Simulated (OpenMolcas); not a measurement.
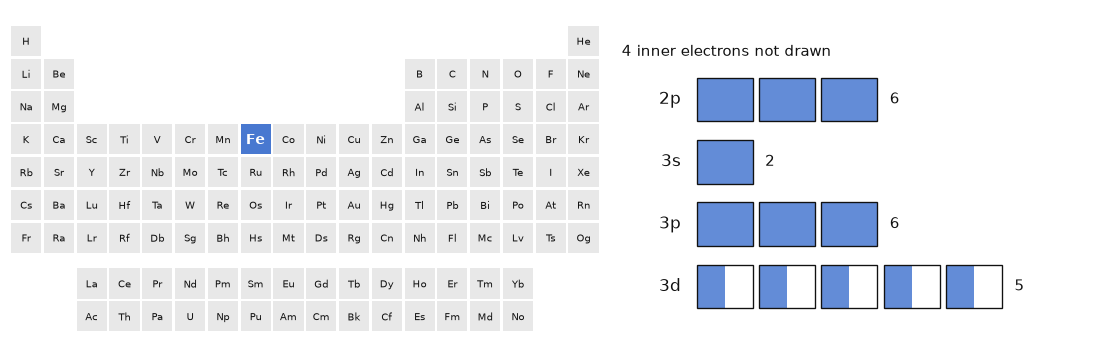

Left, the place of iron in the periodic table; right, the outer shells of the leading configuration of the lowest level: a box for each of the 2l + 1 orbitals, shaded by the share of the shell that is filled, with the electron count at the right.

## Run report: Fe³⁺, multiconfigurational calculation (part 1 of 2)

System: Fe³⁺, among 6 point charges of −2.2 e at 1.95 Å, octahedron (Oh), whose field is part of the energies.
Method: state-averaged CASSCF, active space 5 electrons in the shell 3d, basis ANO-RCC-VDZP, DKH2 scalar Hamiltonian, spin-orbit coupling by RASSI with atomic mean-field integrals (OpenMolcas).

**Input**
```
&GATEWAY
Coord
1

Fe 0.0 0.0 0.0
Basis=ANO-RCC-VDZP
Group=XYZ
NoMove
AngMom=0.0 0.0 0.0
AMFI
XField
3 Angstrom 0
1.950000 0.000000 0.000000 -2.200000
0.000000 1.950000 0.000000 -2.200000
0.000000 0.000000 1.950000 -2.200000
&SEWARD
&RASSCF
FileOrb=start.orb
Symmetry=1
Spin=6
nActEl=5 0 0
Inactive=3 6
Ras2=5 0
CIRoot=1 1 1
SDav=1
CIMx=300
Iter=120 100
PrWF=0.3
OrbListing=Nothing
MaxOrb=0
>>> COPY $Project.JobIph JOB001
&RASSCF
FileOrb=start.orb
Symmetry=1
Spin=4
nActEl=5 0 0
Inactive=3 6
Ras2=5 0
CIRoot=24 24 1
SDav=24
CIMx=300
Iter=120 100
PrWF=0.3
OrbListing=Nothing
MaxOrb=0
>>> COPY $Project.JobIph JOB002
&RASSCF
FileOrb=start.orb
Symmetry=1
Spin=2
nActEl=5 0 0
Inactive=3 6
Ras2=5 0
CIRoot=75 75 1
SDav=75
CIMx=300
Iter=120 100
PrWF=0.3
OrbListing=Nothing
MaxOrb=0
>>> COPY $Project.JobIph JOB003
&RASSI
NrOfJobIphs=3 1 24 75
1
1 2 3 4 5 6 7 8 9 10 11 12 13 14 15 16 17 18 19 20 21 22 23 24
1 2 3 4 5 6 7 8 9 10 11 12 13 14 15 16 17 18 19 20 21 22 23 24 25 26 27
28 29 30 31 32 33 34 35 36 37 38 39 40 41 42 43 44 45 46 47 48 49 50 51
52 53 54 55 56 57 58 59 60 61 62 63 64 65 66 67 68 69 70 71 72 73 74 75
IphNames
JOB001
JOB002
JOB003
EJob
SpinOrbit
DIPRint=1.0
SOCoupling=1000.0
Subsets=2
Property=9
'ANGMOM' 1 'ANGMOM' 2 'ANGMOM' 3 'MLTPL  1' 1 'MLTPL  1' 2 'MLTPL  1' 3
'AMFI' 1 'AMFI' 2 'AMFI' 3
SOProperty=3
'ANGMOM' 1 'ANGMOM' 2 'ANGMOM' 3
```

The file start.orb holds starting orbitals from an earlier step. A driver script formed the levels outside the program, from RASSI's spin-orbit matrix and the active-space energies, averaged over the components of each term or state.

Hardware: 1 thread of Intel Xeon (Granite Rapids), 128 GiB of memory available, shared host.

Launched with:
```bash
OMP_NUM_THREADS=1 MOLCAS_MEM=1689 MOLCAS_PROJECT=a pymolcas a.inp > a.log  # once for each step of the input, in one work folder
```

**Log (extracts)**
```
--- SEWARD ---
Basis set label: FE.ANO-RCC...5S4P2D1F.

      Electronic valence basis set:
      ------------------
      Associated Effective Charge  26.000000 au
      Associated Actual Charge     26.000000 au
      Nuclear Model: Point charge

      Shell  nPrim  nBasis  Cartesian Spherical Contaminant
         s      21       5        X
         p      15       4        X
         d      10       2                 X
         f       6       1                 X
                  Relativistic Douglas-Kroll-Hess integrals:
                    - DKH order of Hamiltonian: 2
                    - DKH order of Properties : 0
                  Atomic mean-field integrals
--- RASSCF ---
Wave function specifications:
      -----------------------------

      Number of closed shell electrons          18
      Number of electrons in active shells       5
      Max number of holes in RAS1 space          0
      Max nr of electrons in RAS3 space          0
      Number of inactive orbitals                9
      Number of active orbitals                  5
      Number of secondary orbitals              20
      Spin quantum number                      2.5
      State symmetry                             1
Orbital specifications:
      -----------------------

      Symmetry species                           1   2
                                                ag  au
      Frozen orbitals                            0   0
      Inactive orbitals                          3   6
      Active orbitals                            5   0
      RAS1 orbitals                              0   0
      RAS2 orbitals                              5   0
      RAS3 orbitals                              0   0
      Secondary orbitals                         7  13
      Deleted orbitals                           0   0
      Number of basis functions                 15  19
      Number of CSFs                             1
      Number of root(s) required                 1
      Iter CI   SX   CI       RASSCF       Energy    max ROT     max BLB   max BLB  Level Ln srch  Step   QN
          iter iter root      energy       change     param      element    value   shift minimum  type update
 Nr of preliminary CI iterations:   1
      Total energies have been shifted. Add                -1000.00 au
        1   1    6    1  -279.95042689    0.00E+00  -1.73E-01*   6  13 1  3.87E-01*  0.31   0.00    SX    NO
        2   1    5    1  -280.20765338   -2.57E-01* -2.76E-02    6  12 2  2.33E-01*  0.64   0.00    SX    NO
        3   1    5    1  -280.22621595   -1.86E-02* -1.32E-02    6  13 1  2.64E-02*  0.55   0.00    SX    NO
        4   1    5    1  -280.22741386   -1.20E-03*  2.17E-03    5  11 2  1.67E-02*  0.57   0.00    SX    NO
        5   1    4    1  -280.22751307   -9.92E-05* -8.46E-04    8  15 1  2.12E-03*  0.57   0.83    QN   YES
        6   1    4    1  -280.22752128   -8.21E-06*  1.89E-04    8  15 1  3.29E-04*  0.57   1.11    QN   YES
        7   1    3    1  -280.22752151   -2.24E-07* -1.91E-05    4  10 2  6.97E-05   0.57   1.11    QN   YES
        8   1    3    1  -280.22752151   -3.71E-09   1.03E-06    5   8 2 -4.46E-06   0.57   1.04    QN   YES
      Convergence after  8 iterations
        9   1    3    1  -280.22752151   -1.75E-11   1.03E-06    6  12 2 -6.64E-07   0.57   1.04    QN   YES
      Natural orbitals and occupation numbers for root  1
      sym 1:   1.000000   1.000000   1.000000   1.000000   1.000000
::    RASSCF root number  1 Total energy:  -1280.22752151
--- RASSCF ---
Wave function specifications:
      -----------------------------

      Number of closed shell electrons          18
      Number of electrons in active shells       5
      Max number of holes in RAS1 space          0
      Max nr of electrons in RAS3 space          0
      Number of inactive orbitals                9
      Number of active orbitals                  5
      Number of secondary orbitals              20
      Spin quantum number                      1.5
      State symmetry                             1
Orbital specifications:
      -----------------------

      Symmetry species                           1   2
                                                ag  au
      Frozen orbitals                            0   0
      Inactive orbitals                          3   6
      Active orbitals                            5   0
      RAS1 orbitals                              0   0
      RAS2 orbitals                              5   0
      RAS3 orbitals                              0   0
      Secondary orbitals                         7  13
      Deleted orbitals                           0   0
      Number of basis functions                 15  19
      Number of CSFs                            24
      Number of root(s) required                24
      Iter CI   SX   CI       RASSCF       Energy    max ROT     max BLB   max BLB  Level Ln srch  Step   QN
          iter iter root      energy       change     param      element    value   shift minimum  type update
 Nr of preliminary CI iterations:   1
      Total energies have been shifted. Add                -1000.00 au
        1   1    3    0  -280.01092090    0.00E+00   1.32E-02    8  15 1 -2.37E-02*  0.56   0.00    SX    NO
        2   1    4    0  -280.01235739   -1.44E-03* -1.66E-03    6  10 2 -1.84E-02*  0.54   0.00    SX    NO
        3   1    4    0  -280.01247224   -1.15E-04*  1.15E-03    5  12 1 -2.03E-03*  0.54   0.00    SX    NO
        4   1    4    0  -280.01248193   -9.68E-06*  1.35E-04    6  10 2 -1.51E-03*  0.54   0.00    SX    NO
        5   1    4    0  -280.01248275   -8.28E-07*  9.54E-05    4  11 1 -1.84E-04*  0.54   0.94    QN   YES
        6   1    3    0  -280.01248283   -7.73E-08*  1.70E-05    4  11 1 -2.63E-05   0.54   1.15    QN   YES
        7   1    2    0  -280.01248283   -1.59E-09  -1.27E-06    6  13 1  2.59E-06   0.54   1.02    QN   YES
      Convergence after  7 iterations
        8   1    2    0  -280.01248283   -1.32E-11  -1.27E-06    6  13 1  8.45E-07   0.54   1.02    QN   YES
      Natural orbitals and occupation numbers for root  1
      sym 1:   1.018361   1.700883   0.293348   1.062269   0.925139
      Natural orbitals and occupation numbers for root  2
      sym 1:   1.063118   1.018228   0.293983   1.700229   0.924443
      Natural orbitals and occupation numbers for root  3
      sym 1:   1.762296   1.003879   0.995388   1.000804   0.237634
::    RASSCF root number  1 Total energy:  -1280.06668073
::    RASSCF root number  2 Total energy:  -1280.06668073
::    RASSCF root number  3 Total energy:  -1280.06668073
::    RASSCF root number  4 Total energy:  -1280.05979346
::    RASSCF root number  5 Total energy:  -1280.05979346
::    RASSCF root number  6 Total energy:  -1280.05979346
::    RASSCF root number  7 Total energy:  -1280.05779722
::    RASSCF root number  8 Total energy:  -1280.05779722
::    RASSCF root number  9 Total energy:  -1280.05714130
::    RASSCF root number 10 Total energy:  -1280.02272941
::    RASSCF root number 11 Total energy:  -1280.02272941
::    RASSCF root number 12 Total energy:  -1280.02272941
::    RASSCF root number 13 Total energy:  -1280.01996251
::    RASSCF root number 14 Total energy:  -1280.01996251
::    RASSCF root number 15 Total energy:  -1280.01996251
::    RASSCF root number 16 Total energy:  -1280.01561645
::    RASSCF root number 17 Total energy:  -1280.01561645
::    RASSCF root number 18 Total energy:  -1279.94517800
::    RASSCF root number 19 Total energy:  -1279.94517800
::    RASSCF root number 20 Total energy:  -1279.94517800
::    RASSCF root number 21 Total energy:  -1279.93834906
::    RASSCF root number 22 Total energy:  -1279.93807931
::    RASSCF root number 23 Total energy:  -1279.93807931
::    RASSCF root number 24 Total energy:  -1279.93807931
--- RASSCF ---
Wave function specifications:
      -----------------------------

      Number of closed shell electrons          18
      Number of electrons in active shells       5
      Max number of holes in RAS1 space          0
      Max nr of electrons in RAS3 space          0
      Number of inactive orbitals                9
      Number of active orbitals                  5
      Number of secondary orbitals              20
      Spin quantum number                      0.5
      State symmetry                             1
Orbital specifications:
      -----------------------

      Symmetry species                           1   2
                                                ag  au
      Frozen orbitals                            0   0
      Inactive orbitals                          3   6
      Active orbitals                            5   0
      RAS1 orbitals                              0   0
      RAS2 orbitals                              5   0
      RAS3 orbitals                              0   0
      Secondary orbitals                         7  13
      Deleted orbitals                           0   0
      Number of basis functions                 15  19
      Number of CSFs                            75
      Number of root(s) required                75
      Iter CI   SX   CI       RASSCF       Energy    max ROT     max BLB   max BLB  Level Ln srch  Step   QN
          iter iter root      energy       change     param      element    value   shift minimum  type update
 Nr of preliminary CI iterations:   1
      Total energies have been shifted. Add                -1000.00 au
        1   1    3    0  -279.88440056    0.00E+00   8.02E-03    4  11 1 -1.41E-02*  0.54   0.00    SX    NO
        2   1    4    0  -279.88492093   -5.20E-04*  1.03E-03    6  10 2 -1.14E-02*  0.52   0.00    SX    NO
        3   1    4    0  -279.88496390   -4.30E-05* -7.17E-04    4  11 1 -1.26E-03*  0.53   0.00    SX    NO
        4   1    4    0  -279.88496762   -3.72E-06*  8.68E-05    6  10 2 -9.64E-04*  0.53   0.00    SX    NO
        5   1    4    0  -279.88496795   -3.27E-07* -5.65E-05    4  11 1 -1.17E-04*  0.53   0.89    QN   YES
        6   1    3    0  -279.88496798   -3.13E-08*  1.13E-05    4  11 1 -1.75E-05   0.53   1.16    QN   YES
        7   1    2    0  -279.88496798   -8.16E-10   4.77E-07    8  15 1  1.03E-06   0.53   1.02    QN   YES
      Convergence after  7 iterations
        8   1    2    0  -279.88496798   -4.09E-12   4.77E-07    8  15 1  3.23E-07   0.53   1.02    QN   YES
      Natural orbitals and occupation numbers for root  1
      sym 1:   1.577371   1.576985   0.311323   1.089161   0.445159
      Natural orbitals and occupation numbers for root  2
      sym 1:   1.577188   1.577559   0.311373   1.088918   0.444963
      Natural orbitals and occupation numbers for root  3
      sym 1:   1.576648   1.089886   0.445744   1.576546   0.311176
::    RASSCF root number  1 Total energy:  -1279.99768740
::    RASSCF root number  2 Total energy:  -1279.99768740
::    RASSCF root number  3 Total energy:  -1279.99768740
::    RASSCF root number  4 Total energy:  -1279.99327297
::    RASSCF root number  5 Total energy:  -1279.99123614
::    RASSCF root number  6 Total energy:  -1279.99123614
::    RASSCF root number  7 Total energy:  -1279.99123614
::    RASSCF root number  8 Total energy:  -1279.99016447
::    RASSCF root number  9 Total energy:  -1279.99016447
::    RASSCF root number 10 Total energy:  -1279.99016447
::    RASSCF root number 11 Total energy:  -1279.98826396
::    RASSCF root number 12 Total energy:  -1279.98826396
::    RASSCF root number 13 Total energy:  -1279.98527596
::    RASSCF root number 14 Total energy:  -1279.96622287
::    RASSCF root number 15 Total energy:  -1279.96622287
::    RASSCF root number 16 Total energy:  -1279.96622287
::    RASSCF root number 17 Total energy:  -1279.95930219
::    RASSCF root number 18 Total energy:  -1279.95930219
::    RASSCF root number 19 Total energy:  -1279.95037421
::    RASSCF root number 20 Total energy:  -1279.95037421
::    RASSCF root number 21 Total energy:  -1279.95037421
::    RASSCF root number 22 Total energy:  -1279.94348363
::    RASSCF root number 23 Total energy:  -1279.94251063
::    RASSCF root number 24 Total energy:  -1279.94251063
::    RASSCF root number 25 Total energy:  -1279.94251063
::    RASSCF root number 26 Total energy:  -1279.93355122
::    RASSCF root number 27 Total energy:  -1279.93355122
::    RASSCF root number 28 Total energy:  -1279.93355122
::    RASSCF root number 29 Total energy:  -1279.93030886
::    RASSCF root number 30 Total energy:  -1279.93030886
```

(Continued in part 2.) Outcome of the run: converged.

The OpenMolcas run behind this took 17 s on one thread of Intel Xeon 6975P-C (Granite Rapids). The machine was shared with other jobs, which can slow a run.
